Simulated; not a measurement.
**Single-point calculation of Cr$_{3}$NiSb$_{4}$ (part 1 of 2)**

- system: Cr$_{3}$NiSb$_{4}$ (P-3m1, 8 atoms in the cell)
- method: DFT PBEsol, scalar-relativistic, plane waves, PAW; levels and slopes on a dense k mesh at the converged density, spin-polarised

The structure derives from a Materials Project entry. Figures and captions count atoms from 1; the log counts them from 0 in places.

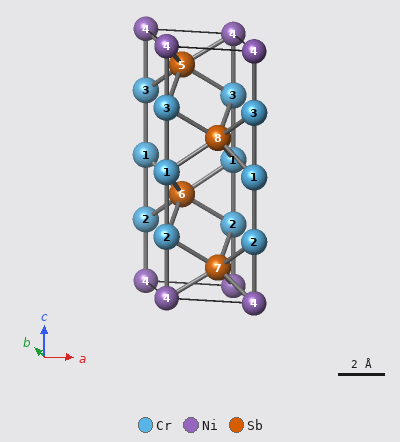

**Figure 1.** The structure (ball-and-stick view of the cell of the calculation, seen slightly off an axis; atoms are numbered from 1 in the order of the input).

Key numbers:

| quantity | value |
| --- | --- |
| outcome | converged |
| space group (tolerance 0.01 Å) | P-3m1 (164) |
| electrons treated | 120 |
| free energy | −41484.2271 eV |
| Fermi energy | 12.920 eV |
| net moment of the cell | 9.11 μB |
| integrated absolute moment | 10.30 μB |
| pressure | −5.31 GPa |
| largest force (length of the vector) | 0.164 eV/Å |
| hardware | 2 threads of Arm Neoverse N1, 98 GiB of memory available, shared host |
| wall time | 12 min (CPU time 23 min) |
| peak memory | 3.6 GiB |

Remarks:

The electronic state found may not be the lowest one. Notes on the run: another magnetic order may lie lower. The cell is under a tension of 5.3 GPa at this level, so it is not at its equilibrium volume.

Input:
```yaml
crystal:
  lattice:
    - [4.03759266, 0.0, 0.0]
    - [-2.01879633, 3.49665781, 0.0]
    - [0.0, 0.0, 11.343395]
  atoms:
    - { symbol: Cr, position: [0.0, 0.0, 0.5], spin: 3.0 }
    - { symbol: Cr, position: [0.0, 0.0, 0.243729], spin: 3.0 }
    - { symbol: Cr, position: [0.0, 0.0, 0.756271], spin: 3.0 }
    - { symbol: Ni, position: [0.0, 0.0, 0.0], spin: 2.0 }
    - { symbol: Sb, position: [0.33333333, 0.66666667, 0.887969] }
    - { symbol: Sb, position: [0.33333333, 0.66666667, 0.373428] }
    - { symbol: Sb, position: [0.66666667, 0.33333333, 0.112031] }
    - { symbol: Sb, position: [0.66666667, 0.33333333, 0.626572] }
basis:
  ecutwfc: 420
kpoints:
  mp_grid: { grid: [12, 12, 4] }
hamiltonian:
  xc: pbesol
  pseudopotentials: { kind: paw }
scf:
  occupations: { method: gaussian, width: 0.05 }
output:
  forces: true
  eigenvalues: true
  eigenstates:
    nscf_kmesh: { grid: [24, 24, 8] }
    top_band: c6
    de_dk: true
    localisation: true
  stress: true
  populations: true
checkpoint:
  write: ck
  compress: false
  write_wavefunctions: false
  write_every: 100000
magnetization:
  spin_polarized: true
```

Launched with:
```bash
dft run input.yaml --threads 2 --pin off --max-ram 5120MiB --backend cpu --events-out ev --progress --plain --runs-dir out
```

What the program printed:
```
Engine: dft, aarch64-unknown-linux-gnu
Pseudopotentials: kind: paw
Pseudopotential: Cr, paw, valence charge 14, recommended cutoff 420 eV (normal), Cr.paw
Pseudopotential: Ni, paw, valence charge 18, recommended cutoff 420 eV (normal), Ni.paw
Pseudopotential: Sb, paw, valence charge 15, recommended cutoff 420 eV (normal), Sb.paw
Functional definition: PBEsol
  exchange = pbesol_x
  correlation = pbesol_c
Crystal: 8 atoms, lattice volume = 160.147 Å³
Basis set: ecut = 420 eV, 3109 PW (Γ), exchange–correlation on 54×54×160 points (8 copies of the dense FFT grid, shifted against one another)
Bands: 79, of which v1, the nominal top of the filled ones, is band 60 counted from 1 (59 counted from 0)
Symmetry: 12 space group operations
Space group: P-3m1 (ITA 164), of the structure as read, at distance tolerance 5.4e-5 Å
Magnetic group: BNS 164.85 (UNI 1315), of the structure as read, at distance tolerance 5.4e-5 Å
k-points: 69 of 576
Non-local potential: Cr, projectors of the file, l = 0: 3, l = 1: 2, l = 2: 3, l = 3: 1
Non-local potential: Ni, projectors of the file, l = 0: 3, l = 1: 2, l = 2: 3, l = 3: 1
Non-local potential: Sb, projectors of the file, l = 0: 2, l = 1: 2, l = 2: 2, l = 3: 2
PAW form: soft (Blöchl's): semilocal exchange-correlation on the pseudo side does not see the compensation charge
PAW frozen core: Cr, regenerated for the run's functional, and the local potential with it (the file was generated under x = pbe(κ = 0.804, μ = 0.2195149727645171), c = pbe(β = 0.06672455060314922))
PAW frozen core: Ni, regenerated for the run's functional, and the local potential with it (the file was generated under x = pbe(κ = 0.804, μ = 0.2195149727645171), c = pbe(β = 0.06672455060314922))
PAW frozen core: Sb, regenerated for the run's functional, and the local potential with it (the file was generated under x = pbe(κ = 0.804, μ = 0.2195149727645171), c = pbe(β = 0.06672455060314922))
PAW one-centre angular grid: Cr, 590 points (default); XC on 64 Gauss nodes
PAW one-centre angular grid: Ni, 590 points (default); XC on 64 Gauss nodes
PAW one-centre angular grid: Sb, 590 points (default); XC on 64 Gauss nodes
Initial density: superposition of atomic densities (chi_scale 0.1, normalization cell)
Starting moments: Σ|m| = 11 μB on 4 of 8 sites
Initial wavefunctions: pseudopotential atomic-orbital guess
Functional: x = pbesol(κ = 0.804, μ = 0.12345679012345678), c = pbesol(β = 0.046)
SCF iter   1: F=—  HF=-41485.237597 eV  |F-HF|=—  |Δ(HF+E_count)|=         —  Δρ=7.55e-2 (↑7.55e-2 ↓6.86e-2)  dr2=1.44e1  dr2_m=4.65e0  M=7.886 μB ∫|m|=8.521 μB  β_m=0.30  ethr=3.10e-3  ⟨swp⟩=6.4  Hψ=41180  notcnv=0  defer=33
Mixer restart at iter 1: flushing history
preconditioner: auto → Kerker (q_TF=auto, 2.600 Å⁻¹)  [metal: Δε(μ)=0.003 eV  Ē_g=7.067 eV  σ=0.050 eV  W_gap=0.04  n_scr=50 (ndim 8)  ℏωp=20.3 eV  f_vac=0.000  D(μ)=7.15/eV (n_scr^D=52)]
spin=Collinear: Kerker preconditioning applied to the charge; magnetization (m = ρ↑ − ρ↓) channel mixes plain (no charge-response kernel on spin).
SCF iter   2: F=—  HF=-41483.999565 eV  |F-HF|=—  |Δ(HF+E_count)|=    1.24e0  Δρ=5.25e-2 (↑3.70e-2 ↓5.25e-2)  dr2=3.59e0  dr2_m=2.42e0  M=8.692 μB ∫|m|=9.474 μB  β_m=0.46  ethr=3.10e-3  ⟨swp⟩=2.9  Hψ=21939  notcnv=0  defer=1162
SCF iter   3: F=—  HF=-41484.158559 eV  |F-HF|=—  |Δ(HF+E_count)|=   1.59e-1  Δρ=2.56e-2 (↑1.90e-2 ↓2.56e-2)  dr2=7.02e-1  dr2_m=6.50e-1  M=8.989 μB ∫|m|=10.012 μB  β_m=0.68  ethr=2.99e-3  ⟨swp⟩=2.1  Hψ=14420  notcnv=0  defer=1173
SCF iter   4: F=—  HF=-41484.210467 eV  |F-HF|=—  |Δ(HF+E_count)|=   5.19e-2  Δρ=6.89e-3 (↑6.89e-3 ↓3.26e-3)  dr2=1.44e-1  dr2_m=1.53e-2  M=9.150 μB ∫|m|=10.322 μB  β_m=0.83  ethr=5.85e-4  ⟨swp⟩=2.7  Hψ=17081  notcnv=0  defer=1165
SCF iter   5: F=—  HF=-41484.227022 eV  |F-HF|=—  |Δ(HF+E_count)|=         —  Δρ=1.23e-3 (↑1.23e-3 ↓8.88e-4)  dr2=1.12e-2  dr2_m=2.48e-4  M=9.107 μB ∫|m|=10.275 μB  β_m=0.83  ethr=1.20e-4  ⟨swp⟩=2.1  Hψ=20755  notcnv=0  defer=1169
SCF iter   6: F=—  HF=-41484.230846 eV  |F-HF|=—  |Δ(HF+E_count)|=   3.82e-3  Δρ=4.28e-3 (↑3.18e-3 ↓4.28e-3)  dr2=6.47e-2  dr2_m=5.75e-4  M=9.105 μB ∫|m|=10.276 μB  β_m=0.83  ethr=9.34e-6  ⟨swp⟩=2.0  Hψ=20607  notcnv=0  defer=1169
SCF iter   7: F=—  HF=-41484.226783 eV  |F-HF|=—  |Δ(HF+E_count)|=   4.06e-3  Δρ=4.41e-4 (↑4.25e-4 ↓4.41e-4)  dr2=1.28e-3  dr2_m=6.74e-5  M=9.094 μB ∫|m|=10.265 μB  β_m=0.92  ethr=9.34e-6  ⟨swp⟩=2.0  Hψ=21230  notcnv=0  defer=1167
SCF iter   8: F=—  HF=-41484.227197 eV  |F-HF|=—  |Δ(HF+E_count)|=   4.14e-4  Δρ=4.81e-4 (↑4.81e-4 ↓2.10e-4)  dr2=3.41e-4  dr2_m=1.30e-4  M=9.112 μB ∫|m|=10.285 μB  β_m=0.96  ethr=1.07e-6  ⟨swp⟩=2.0  Hψ=18934  notcnv=0  defer=1167
SCF iter   9: F=—  HF=-41484.227196 eV  |F-HF|=—  |Δ(HF+E_count)|=   4.09e-7  Δρ=4.34e-4 (↑4.34e-4 ↓1.12e-4)  dr2=3.45e-4  dr2_m=6.33e-5  M=9.115 μB ∫|m|=10.288 μB  β_m=0.75  ethr=2.84e-7  ⟨swp⟩=2.0  Hψ=18914  notcnv=0  defer=1166
SCF iter  10: F=—  HF=-41484.227148 eV  |F-HF|=—  |Δ(HF+E_count)|=   4.85e-5  Δρ=9.00e-5 (↑9.00e-5 ↓3.85e-5)  dr2=9.67e-6  dr2_m=4.81e-6  M=9.114 μB ∫|m|=10.287 μB  β_m=0.78  ethr=2.84e-7  ⟨swp⟩=2.0  Hψ=18041  notcnv=0  defer=1166
SCF iter  11: F=—  HF=-41484.227147 eV  |F-HF|=—  |Δ(HF+E_count)|=   8.83e-7  Δρ=2.12e-5 (↑2.11e-5 ↓2.12e-5)  dr2=2.33e-6  dr2_m=3.11e-7  M=9.114 μB ∫|m|=10.287 μB  β_m=0.89  ethr=8.06e-9  ⟨swp⟩=2.0  Hψ=12581  notcnv=0  defer=1166
SCF iter  12: F=—  HF=-41484.227147 eV  |F-HF|=—  |Δ(HF+E_count)|=   3.12e-7  Δρ=1.18e-5 (↑1.18e-5 ↓7.64e-6)  dr2=7.02e-7  dr2_m=2.66e-8  M=9.114 μB ∫|m|=10.287 μB  β_m=0.94  ethr=1.94e-9  ⟨swp⟩=2.0  Hψ=14201  notcnv=0  defer=1166
SCF iter  13: F=—  HF=-41484.227147 eV  |F-HF|=—  |Δ(HF+E_count)|=   2.65e-8  Δρ=5.86e-6 (↑3.08e-6 ↓5.86e-6)  dr2=1.24e-7  dr2_m=8.86e-9  M=9.113 μB ∫|m|=10.287 μB  β_m=0.97  ethr=5.85e-10  ⟨swp⟩=1.9  Hψ=12576  notcnv=0  defer=1166
SCF iter  14: F=—  HF=-41484.227147 eV  |F-HF|=—  |Δ(HF+E_count)|=   1.57e-8  Δρ=1.58e-6 (↑1.58e-6 ↓1.40e-6)  dr2=1.20e-8  dr2_m=2.17e-10  M=9.113 μB ∫|m|=10.287 μB  β_m=0.96  ethr=1.03e-10  ⟨swp⟩=1.6  Hψ=12190  notcnv=0  defer=1166
SCF iter  15: F=—  HF=-41484.227147 eV  |F-HF|=—  |Δ(HF+E_count)|=   6.05e-9  Δρ=3.59e-6 (↑2.92e-6 ↓3.59e-6)  dr2=5.01e-8  dr2_m=2.83e-10  M=9.113 μB ∫|m|=10.287 μB  β_m=0.96  ethr=1.00e-11  ⟨swp⟩=2.0  Hψ=19197  notcnv=0  defer=1166
SCF iter  16: F=—  HF=-41484.227147 eV  |F-HF|=—  |Δ(HF+E_count)|=   5.16e-9  Δρ=5.51e-7 (↑3.51e-7 ↓5.51e-7)  dr2=2.04e-9  dr2_m=2.65e-11  M=9.113 μB ∫|m|=10.287 μB  β_m=0.98  ethr=1.00e-11  ⟨swp⟩=2.0  Hψ=19156  notcnv=0  defer=1166
SCF iter  17: F=—  HF=-41484.227147 eV  |F-HF|=—  |Δ(HF+E_count)|=  3.57e-10  Δρ=6.05e-7 (↑5.05e-7 ↓6.05e-7)  dr2=2.31e-9  dr2_m=1.63e-11  M=9.113 μB ∫|m|=10.287 μB  β_m=0.80  ethr=1.70e-12  ⟨swp⟩=1.7  Hψ=11793  notcnv=0  defer=1166
SCF iter  18: F=—  HF=-41484.227147 eV  |F-HF|=—  |Δ(HF+E_count)|=  2.33e-10  Δρ=4.56e-8 (↑4.56e-8 ↓4.48e-8)  dr2=9.72e-11  dr2_m=3.66e-13  M=9.113 μB ∫|m|=10.287 μB  β_m=0.87  ethr=1.70e-12  ⟨swp⟩=2.0  Hψ=12658  notcnv=0  defer=1166
SCF iter  19: F=—  HF=-41484.227147 eV  |F-HF|=—  |Δ(HF+E_count)|=    0.00e0  Δρ=1.11e-7 (↑8.97e-8 ↓1.11e-7)  dr2=5.09e-11  dr2_m=3.47e-12  M=9.113 μB ∫|m|=10.287 μB  β_m=0.81  ethr=1.00e-12  ⟨swp⟩=1.0  Hψ=10902  notcnv=0  defer=1166
SCF iter  20: F=—  HF=-41484.227147 eV  |F-HF|=—  |Δ(HF+E_count)|=    0.00e0  Δρ=4.92e-8 (↑4.92e-8 ↓1.57e-8)  dr2=5.01e-12  dr2_m=7.64e-13  M=9.113 μB ∫|m|=10.287 μB  β_m=0.88  ethr=1.00e-12  ⟨swp⟩=1.0  Hψ=10902  notcnv=0  defer=1166
SCF iter  21: F=-41484.227147 eV  HF=-41484.227147 eV  |F-HF|=7.28e-12  |Δ(HF+E_count)|=    0.00e0  Δρ=1.93e-8 (↑1.93e-8 ↓1.39e-8)  dr2=3.31e-12  dr2_m=5.03e-14  M=9.113 μB ∫|m|=10.287 μB  ethr=1.00e-12  ⟨swp⟩=10.6  Hψ=54719  notcnv=0
SCF 1 converged in 21 iterations: F = -41484.227147 eV  dr2 = 3.31e-12
  greatest PAW one-centre occupation: 1.001 electrons in one spin orbital (limit 2), on the Ni atom at site 3 (counted from 0), in its partial waves of l = 1
```

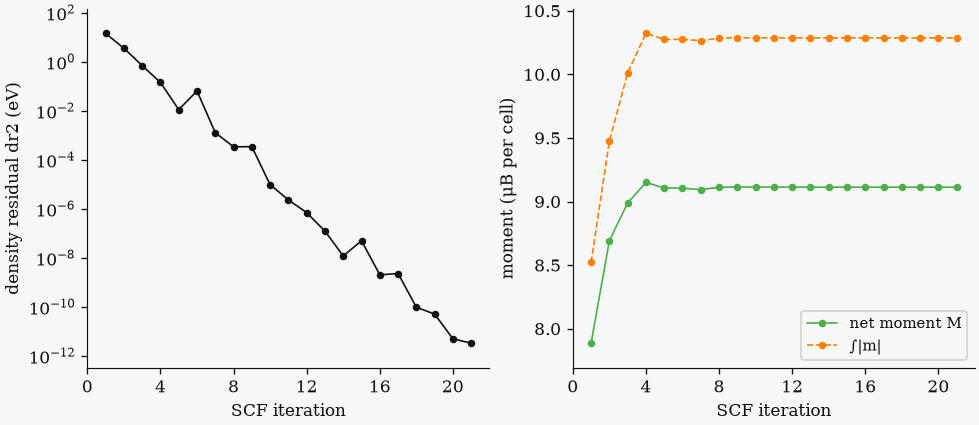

**Figure 2.** Convergence of the self-consistent field: density residual dr2 and magnetic moment against the SCF iteration. The residual falls unevenly and jumps up by a factor of two or more 2 times on the way down. The net moment goes from 7.9 to 9.1 μB per cell.
